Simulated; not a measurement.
**Where S_i (6-fold void) puts its levels in the gap of CdS (P6_3mc)**

Charge states of S_i (6-fold void) in CdS (P6_3mc), set against the band edges. Model: a cell of 72 host atoms with 1 S put in.

Program: an electronic-structure code. Level of theory: place-levels on r2SCAN runs: charge-transition levels and formation energies with image-charge correction and potential alignment at the atomic sites; PAW set soft_1. Results are calculated unless marked as measured.

### 1. Starting point

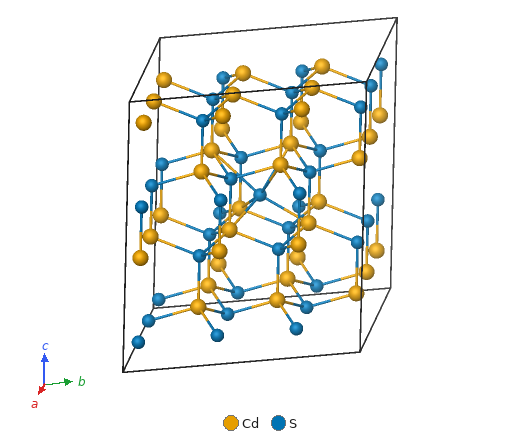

Start, viewed slightly off an axis; cadmium orange, sulfur blue. Bonds to atoms that aren't drawn are left out.

The cell holds 73 atoms: 36 Cd and 37 S. Its edges and angles: a = 12.492 Å, b = 12.492 Å, c = 13.535 Å, α = 90.0°, β = 90.0°, γ = 120.0°. It derives from CdS (space group P6_3mc). Nearest the centre at fractional (0.667, 0.667, 0.094): S73 at 0.00 Å, Cd66 at 2.72 Å, S68 at 2.72 Å, S60 at 2.72 Å, Cd58 at 2.72 Å, S36 at 2.72 Å, Cd34 at 2.72 Å, Cd65 at 3.20 Å.

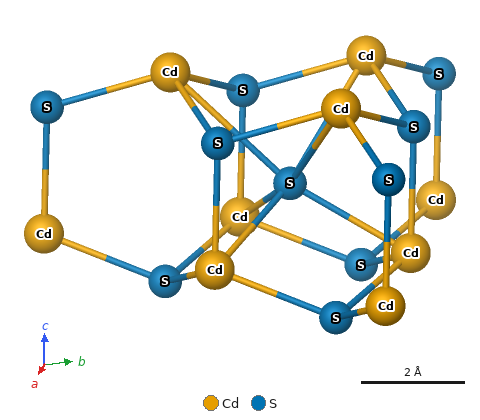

The atoms within 5 Å of the centre.

The host's dielectric constants go in as inputs: (6.29, 6.29, 6.38) for the electrons alone, (9.82, 9.82, 10.49) with the ions, computed on the host (DFPT, PBEsol, on the r2SCAN cell), and a cell off the functional's own equilibrium shifts the ionic part.

The cell's shortest repeat is 12.5 Å.

### 2. Charge states

A transition level is the Fermi level at which two charge states cost the same, so each charge needs its own total energy, at its own relaxed structure.

Each atom starts 0.05 Å or so off its site in a random direction: a symmetric start keeps its symmetry, and would miss off-centre moves and Jahn–Teller distortions. Forces are taken at one point at (¼, ¼, ¼). The cell holds 2 electrons more than the neutral one, with a uniform background that keeps it neutral on the whole.

The sampling was tested on the host first: at the k-points planned (1x1x1 shifted 0.25 0.25 0.25) its energy lies -0.011 eV an atom from the dense-mesh value, under the bound of 0.02 eV set for this test; that bounds the host's error, not the defect's.

One of the inputs; charge, spin and start change from state to state.

qm2.relax/input.yaml

```yaml
crystal:
  lattice:
    - [12.49167632, -9.0e-08, 0.0]
    - [-6.24583809, 10.81810907, 0.0]
    - [0.0, 0.0, 13.53501317]
  atoms:
    - { symbol: Cd, position: [0.22222222, 0.11111111, 0.25005262] }
    - { symbol: Cd, position: [0.11111111, 0.22222222, 5.262e-05] }
[... 15 atom lines left out ...]
    - { symbol: Cd, position: [0.11111111, 0.88888889, 5.262e-05] }
[... 1 atom line left out ...]
    - { symbol: S, position: [0.11111111, 0.88888889, 0.18844738] }
[... 5 atom lines left out ...]
    - { symbol: Cd, position: [0.44444444, 0.22222222, 5.262e-05] }
[... 1 atom line left out ...]
    - { symbol: S, position: [0.44444444, 0.22222222, 0.18844738] }
[... 4 atom lines left out ...]
    - { symbol: Cd, position: [0.55555556, 0.44444444, 0.25005262] }
    - { symbol: Cd, position: [0.44444444, 0.55555556, 5.262e-05] }
[... 1 atom line left out ...]
    - { symbol: S, position: [0.44444444, 0.55555556, 0.18844738] }
[... 2 atom lines left out ...]
    - { symbol: S, position: [0.55555556, 0.44444444, 0.93844738] }
[... 1 atom line left out ...]
    - { symbol: Cd, position: [0.55555556, 0.77777778, 0.25005262] }
    - { symbol: Cd, position: [0.44444444, 0.88888889, 5.262e-05] }
[... 1 atom line left out ...]
    - { symbol: S, position: [0.44444444, 0.88888889, 0.18844738] }
[... 2 atom lines left out ...]
    - { symbol: S, position: [0.55555556, 0.77777778, 0.93844738] }
[... 10 atom lines left out ...]
    - { symbol: Cd, position: [0.77777778, 0.55555556, 5.262e-05] }
[... 1 atom line left out ...]
    - { symbol: S, position: [0.77777778, 0.55555556, 0.18844738] }
[... 4 atom lines left out ...]
    - { symbol: Cd, position: [0.88888889, 0.77777778, 0.25005262] }
    - { symbol: Cd, position: [0.77777778, 0.88888889, 5.262e-05] }
[... 1 atom line left out ...]
    - { symbol: S, position: [0.77777778, 0.88888889, 0.18844738] }
    - { symbol: Cd, position: [0.88888889, 0.77777778, 0.75005262] }
[... 1 atom line left out ...]
    - { symbol: S, position: [0.88888889, 0.77777778, 0.93844738] }
[... 1 atom line left out ...]
    - { symbol: S, position: [0.666667, 0.666667, 0.09425] }
  host:
    repeats: [3, 3, 2]
    atoms:
      - { symbol: Cd, position: [0.66666667, 0.33333333, 0.50010523] }
      - { symbol: Cd, position: [0.33333333, 0.66666667, 0.00010523] }
      - { symbol: S, position: [0.66666667, 0.33333333, 0.87689477] }
      - { symbol: S, position: [0.33333333, 0.66666667, 0.37689477] }
total_charge: -2
basis:
  ecutwfc: 500
  xc_grid: 2
hamiltonian:
  xc: r2scan
  pseudopotentials: { kind: paw, paw: { folder: soft_1 } }
kpoints:
  mp_grid: { grid: [1, 1, 1], shift: [0.25, 0.25, 0.25] }
scf:
  occupations: { method: fixed }
  max_iter: 100
output:
  forces: true
  charged_corrections:
    epsilon: [6.29, 6.29, 6.38]
    static_epsilon: [9.82, 9.82, 10.49]
    defect_position: [0.666667, 0.666667, 0.09425]
relax:
  f_tol: 0.02
  max_steps: 80
  random_displacement: { amplitude: 0.05, seed: 8270 }
checkpoint:
  write: "../qm2.relax.run"
  compress: false
  write_wavefunctions: true
  write_every: 100000
```

Launch:

```
dft run input.yaml --threads 5 --pin off --max-ram 37683MiB --backend cuda --events-out ev --progress --plain --runs-dir out
```

The relaxed structure is kept and the sampling changed to a 2×2×2 shifted mesh.

The run of this state that the levels use, under r2SCAN:

qm2.point/input.yaml

```yaml
crystal:
  checkpoint: "../qm2.relax.run"
  host: checkpoint
total_charge: -2
basis:
  ecutwfc: 500
  xc_grid: 2
hamiltonian:
  xc: r2scan
  pseudopotentials: { kind: paw, paw: { folder: soft_1 } }
kpoints:
  mp_grid: { grid: [2, 2, 2], shift: [0.5, 0.5, 0.5] }
scf:
  occupations: { method: fermi_dirac, width: 0.01 }
  max_iter: 100
output:
  forces: true
  eigenvalues: true
  charged_corrections:
    epsilon: [6.29, 6.29, 6.38]
    static_epsilon: [9.82, 9.82, 10.49]
    defect_position: [0.666667, 0.666667, 0.09425]
  eigenstates: { localisation: true }
  populations: true
  band_densities: [{ bands: [v1, v1] }, { bands: [c1, c1] }]
  write_density: true
  write_potential: true
  volumetric_format: npy
checkpoint:
  read: "../qm2.relax.run"
  write: "../qm2.point.run"
  compress: false
  write_wavefunctions: false
  write_every: 100000
```

Relaxations under r2SCAN at one point at (¼, ¼, ¼); times on 1 × NVIDIA H100 80GB HBM3 with 5 threads of AMD EPYC 7R13 (Zen 3), shared host:

| charge | moment (μB) | occupations | outcome | steps | largest displacement against the far atoms (Å) | time |
| --- | --- | --- | --- | --- | --- | --- |
| −2 | 0 | fixed | converged | 8 | 0.40 | 18 s |
| −1 | 1 | fixed | converged | 15 | 1.14 | 53 s |
| 0 | 0 | fixed | converged | 13 | 1.58 | 25 s |
| +1 | 1 | fixed | converged | 17 | 1.67 | 59 s |

Single points under r2SCAN at a 2×2×2 shifted mesh; times on 1 × NVIDIA H100 80GB HBM3 with 5 threads of AMD EPYC 7R13 (Zen 3), shared host:

| charge | moment (μB) | occupations | outcome | time |
| --- | --- | --- | --- | --- |
| −2 | 0 | fermi-dirac | converged | 18 s |
| −1 | 1 | fermi-dirac | converged | 43 s |
| 0 | 0 | fermi-dirac | converged | 18 s |
| +1 | 1 | fermi-dirac | converged | 44 s |

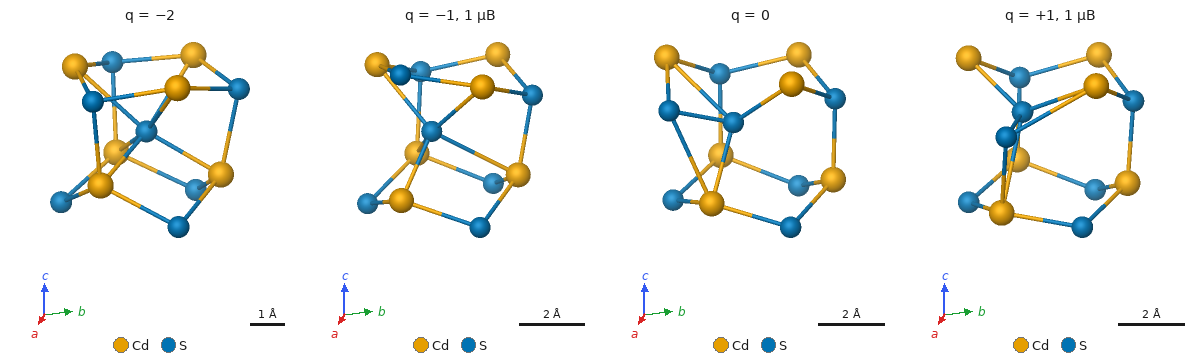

The structures near the centre after relaxation with r2SCAN, by charge.

Distances (Å) from S73 to the nearest atoms after relaxation with r2SCAN:

| charge | moment (μB) | 1. | 2. | 3. | 4. | 5. | 6. |
| --- | --- | --- | --- | --- | --- | --- | --- |
| −2 | 0 | Cd 2.56 | Cd 2.57 | Cd 2.57 | Cd 2.89 | Cd 2.90 | Cd 2.97 |
| −1 | 1 | Cd 2.45 | S 2.75 | Cd 2.75 | Cd 2.75 | Cd 3.10 | Cd 3.10 |
| 0 | 0 | S 2.09 | Cd 2.49 | Cd 2.56 | Cd 3.14 | S 3.31 | S 3.58 |
| +1 | 1 | S 2.01 | Cd 2.59 | Cd 2.76 | Cd 3.13 | S 3.28 | S 3.47 |

### 3. Levels against the band edges, r2SCAN

A charged cell interacts with its images and the background, and its potential has another zero than the host's. place-levels removes the first by a point-charge model, screened by the static dielectric constant since the ions have relaxed around the charge, and the second by comparing potentials at atoms far from the defect.

The host is a run of the defect-free crystal in the same cutoffs, grids and k-points, so that basis and sampling errors cancel in part in the differences. The host is run in a cell of 4 atoms on a matching mesh. Its band edges are searched through the zone by a band path, so the gap is smaller than, or equal to, that on the mesh. Chemical potentials are energies per atom of S (S12 rings, Pnnm, not the stable S8 form), run with the same functional and cutoff.

levels.point.yaml

```yaml
host:
  run: host.point.run
states: [qm2.point.run, qm1_M1.point.run, q0.point.run, qp1_M1.point.run]
geometry_from:
  qm2.point.run: qm2.relax.run
  qm1_M1.point.run: qm1_M1.relax.run
  q0.point.run: q0.relax.run
  qp1_M1.point.run: qp1_M1.relax.run
  host.point.run: host.relax.run
chemical_potentials:
  S:
    energy: -905.804739
    dataset: "<sha256 of the dataset>"
epsilon: [6.29, 6.29, 6.38]
static_epsilon: [9.82, 9.82, 10.49]
vertical:
  - { from: qm2.point.run, to: qm2.point_neutral.run }
  - { from: qm1_M1.point.run, to: qm1_M1.point_neutral.run }
  - { from: qp1_M1.point.run, to: qp1_M1.point_neutral.run }
```

Launch:

```
dft place-levels levels.point.yaml -- --threads 5 --pin off --max-ram 37683MiB
```

Numbers of over 12 decimals in the logs are rounded to 6 here.

Output:

```text
[... repeated set-up lines and file paths are left out, and long positions are rounded to six places ...]
(+1/0) 0.286 eV above the valence edge, 1.342 eV under the conduction edge
(0/-1) 2.440 eV above the valence edge, in the conduction band; not on the lower envelope
(-1/-2) 1.762 eV above the valence edge, in the conduction band; not on the lower envelope
(0/-2) 2.101 eV above the valence edge, in the conduction band: charges between them are lowest nowhere
formation energy of charge +1: +1.258 eV with the Fermi level at the valence edge
formation energy of charge 0: +1.544 eV with the Fermi level at the valence edge
formation energy of charge -1: +3.984 eV with the Fermi level at the valence edge
formation energy of charge -2: +5.745 eV with the Fermi level at the valence edge
vertical -2 to 0: no energy, since no alignment is typed
  the change from vertical[0].from (qm2.point.run) to vertical[0].to (qm2.point_neutral.run): by its potential at epsilon [6.29, 6.29, 6.38] it stands at 0.715 0.617 0.113, with an rms radius of about 3.3 Å (2.0 2.0 1.7 Å across the planes of the cell's [...]
vertical -1 to 0: no energy, since no alignment is typed
  the change from vertical[1].from (qm1_M1.point.run) to vertical[1].to (qm1_M1.point_neutral.run): by its potential at epsilon [6.29, 6.29, 6.38] it stands at 0.772 0.562 0.212, with an rms radius of about 2.5 Å (0.7 0.7 2.3 Å across the planes of the cell's [...]
vertical +1 to 0: no energy, since no alignment is typed
  the change from vertical[2].from (qp1_M1.point.run) to vertical[2].to (qp1_M1.point_neutral.run): by its potential at epsilon [6.29, 6.29, 6.38] it stands at 0.808 0.572 0.165, with an rms radius of about 0.0 Å (0.0 0.0 0.0 Å across the planes of the cell's [...]
  edges by r2scan, gap 1.628 eV; the host is sampled to repeats of 24.98 Å
  the defect's cells are sampled to repeats of 24.98 Å, like sampling
  charge +1: -331235.1851 eV with its correction of +0.299 eV, at epsilon [9.82, 9.82, 10.49], aligned at sites: +0.0870 eV, mean over 36 atomic sites at or beyond 6.25 Å from the defect at [0.6667, 0.6667, 0.0943], with -0.000195 for the charge's moments and [...]
  charge 0: +0.000 eV for its dipole among its images, +0.002 omitted
  charge -1: -331219.8389 eV with its correction of +0.054 eV, at epsilon [9.82, 9.82, 10.49], aligned at sites: +0.1127 eV, mean over 36 atomic sites at or beyond 6.25 Å from the defect at [0.6667, 0.6667, 0.0943], with +0.000679 for the charge's moments and [...]
  charge -2: -331211.7674 eV with its correction of +0.438 eV, at epsilon [9.82, 9.82, 10.49], aligned at sites: +0.1148 eV, mean over 36 atomic sites at or beyond 6.25 Å from the defect at [0.6667, 0.6667, 0.0943], with +0.000000 for the charge's moments and [...]
  of states[3] (qp1_M1.point.run): stability_check_not_made
  of states[2] (q0.point.run): its displacements don't fall off away from the defect: farther atoms stand 0.035 Å off the host's places. [...]
  of states[1] (qm1_M1.point.run): its displacements don't fall off away from the defect: farther atoms stand 0.066 Å off the host's places. [...]
  of states[0] (qm2.point.run): it parts from the run at its places by a charge that spreads by about 2 Å along one vector (1.9 Å or more is wide), by its potential at epsilon [6.29, 6.29, 6.38], taken for that of held ions (one typed too small widens it), [...]
  of vertical[0].from (qm2.point.run): its displacements don't fall off away from the defect: farther atoms stand 0.097 Å off the host's places. [...]
  vertical[0].to (qm2.point_neutral.run): levels filled in part (TS 0.017 eV): its energy is of no whole electron's
  of vertical[0].to (qm2.point_neutral.run): its displacements don't fall off away from the defect: farther atoms stand 0.097 Å off the host's places. [...]
  of vertical[1].from (qm1_M1.point.run): its displacements don't fall off away from the defect: farther atoms stand 0.066 Å off the host's places. [...]
  of vertical[1].to (qm1_M1.point_neutral.run): its displacements don't fall off away from the defect: farther atoms stand 0.066 Å off the host's places. [...]
  of vertical[2].from (qp1_M1.point.run): stability_check_not_made
```

Elapsed: 0.51 s, on 5 threads of AMD EPYC 7R13 (Zen 3), shared host.

Levels between the charges placed, in eV above the valence top:

|  | gap (eV) | (+1/0) | (0/−1) | (−1/−2) |
| --- | --- | --- | --- | --- |
| r2SCAN | 1.63 | 0.29 | 2.44 | 1.76 |

Corrections by state:

| charge | moment (μB) | image terms and alignment (eV) | band filling (eV) | ε used | over the lowest of its charge, as the program ranks them, band filling apart (eV) |
| --- | --- | --- | --- | --- | --- |
| +1 | 1.0 | 0.299 | - | principal values (9.82, 9.82, 10.49) | 0.000 |
| 0 | 0.0 | 0.000 | - | - | 0.000 |
| −1 | 1.0 | 0.054 | - | principal values (9.82, 9.82, 10.49) | 0.000 |
| −2 | 0.0 | 0.438 | - | principal values (9.82, 9.82, 10.49) | 0.000 |

The charged structures listed were also run neutral, and place-levels reads from each pair, by the potential or the spins, how wide the charge is by which they differ; that can be the carrier of either run.

| charge | rms radius (Å) | spread where it is widest against the cell (Å) | wide from (Å) | reading |
| --- | --- | --- | --- | --- |
| +1 | 0.0 | 0.00 | 1.87 | narrow |
| −1 | 2.5 | 2.28 | 2.34 | narrow |
| −2 | 3.3 | 1.98 | 1.87 | wide |

The neutral runs of these pairs need not share the spin of the lowest neutral state, and very wide values only mean spread over the cell.

From the program's caveats on the states, each cut to its opening words:

- charge +1 (1 μB), −1 (1 μB): flagged: stability check not made
- charge 0: its displacements don't fall off away from the defect: farther atoms stand 0.035 Å off the host's places
- charge −1 (1 μB): its displacements don't fall off away from the defect: farther atoms stand 0.066 Å off the host's places
- charge −2: it parts from the run at its places by a charge that spreads by about 2 Å along one vector (1.9 Å or more is wide), by its potential at epsilon [6.29, 6.29, [...]
- charge −2: its displacements don't fall off away from the defect: farther atoms stand 0.097 Å off the host's places

Chemical potentials of the elements' reference phases, run alike. Formation energy by charge state (elemental references; gap 1.63 eV):

| charge | at valence top (eV) | at conduction bottom (eV) | correction included (eV) |
| --- | --- | --- | --- |
| +1 | 1.26 | 2.89 | 0.30 |
| 0 | 1.54 | 1.54 | 0.00 |
| −1 | 3.98 | 2.36 | 0.05 |
| −2 | 5.75 | 2.49 | 0.44 |

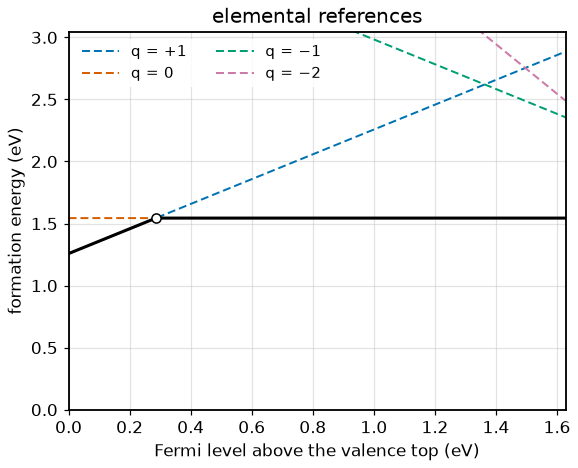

Formation energy against Fermi level; the thick line follows the lowest charge state and circles mark the transition levels.

### 4. Effect of the sampling

The relaxations' own energies give the levels at their sampling, for comparison.

levels.relax_mesh.yaml

```yaml
host:
  run: host.relax.run
states: [qm2.relax.run, qm1_M1.relax.run, q0.relax.run, qp1_M1.relax.run]
chemical_potentials:
  S:
    energy: -905.804739
    dataset: "<sha256 of the dataset>"
```

Launch:

```
dft place-levels levels.relax_mesh.yaml -- --threads 5 --pin off --max-ram 37683MiB
```

Output:

```text
(+1/0) 0.356 eV above the valence edge, 1.276 eV under the conduction edge
(0/-1) 2.407 eV above the valence edge, in the conduction band; not on the lower envelope
(-1/-2) 1.783 eV above the valence edge, in the conduction band; not on the lower envelope
[...]
formation energy of charge +1: +1.279 eV with the Fermi level at the valence edge
formation energy of charge 0: +1.635 eV with the Fermi level at the valence edge
formation energy of charge -1: +4.041 eV with the Fermi level at the valence edge
formation energy of charge -2: +5.825 eV with the Fermi level at the valence edge
  edges by r2scan, gap 1.632 eV; the host is sampled to repeats of 18.42 Å
[... the lines on each state left out ...]
```

Elapsed: 0.17 s, on 5 threads.

Levels between neighbouring charges, in eV above the valence top:

|  | gap (eV) | (+1/0) | (0/−1) | (−1/−2) |
| --- | --- | --- | --- | --- |
| one point at (¼, ¼, ¼) | 1.63 | 0.36 | 2.41 | 1.78 |
| a 2×2×2 shifted mesh | 1.63 | 0.29 | 2.44 | 1.76 |

Going from one point at (¼, ¼, ¼) to a 2×2×2 shifted mesh moves the levels that carry no band-filling term by up to 0.07 eV and formation energies against the elements by up to 0.09 eV.

### 5. Summary of results

| Quantity | Value |
| --- | --- |
| gap of the host | 1.63 eV (r2SCAN) |
| level (plus 1/0) | 0.29 eV above the valence top |
| level (0/minus 1) | 2.44 eV above the valence top, past the conduction bottom, not a change between lowest states |
| level (minus 1/minus 2) | 1.76 eV above the valence top, past the conduction bottom, not a change between lowest states |
| lowest of the charges placed, just above the valence top (0.02 eV) | +1 |
| lowest of the charges placed, just below the conduction bottom (0.02 eV) | 0 |
| lowest formation energy at mid-gap of the charges run, elemental references | 1.54 eV |

Of the charges placed (−2, −1, 0 and +1), the lowest changes at 0.29 eV (+1/0) above the valence top, in a gap of 1.63 eV. (+1/0) lies nearer to a band edge than the share of the finite-size correction in it (0.30 eV), and that correction holds for a localised charge alone. Charges above +1 were not placed, so these runs say nothing of levels that involve them. States placed: +1 at 1 μB; 0 at 0 μB; −1 at 1 μB; −2 at 0 μB. Other spin states or structures, where not listed, weren't placed. At charge −1, 0 and +1 the atom put in ends up to 1.7 Å from its starting place, so the name tells the start alone and the levels can join different sites. Going from one point at (¼, ¼, ¼) to a 2×2×2 shifted mesh moves the levels that carry no band-filling term by up to 0.07 eV and formation energies against the elements by up to 0.09 eV. What this leaves open: r2SCAN makes the gap too small and tends to spread out bound carriers; spin–orbit coupling, which can matter with heavy atoms, is left out.

[Logs are printed without paths, hosts, clocks, repeated set-up lines and the standing remarks that a program may print on its own settings, such as how far it seeks lower states.]

[Hosts, paths, dates, database ids (printed as entryN), source tags and the programs' standing remarks are cut or masked in the printed files.]

[Where a table of states has a column of steps, it counts the stored structures, which are thinned; the runs took as many ionic steps or more.]

[A defect's name tells the site on which it was built; relaxed atoms can leave that site.]

[For some hosts the program warned that the k-mesh of the response run may be too coarse for force constants and the static dielectric constant; such warnings are not shown here.]
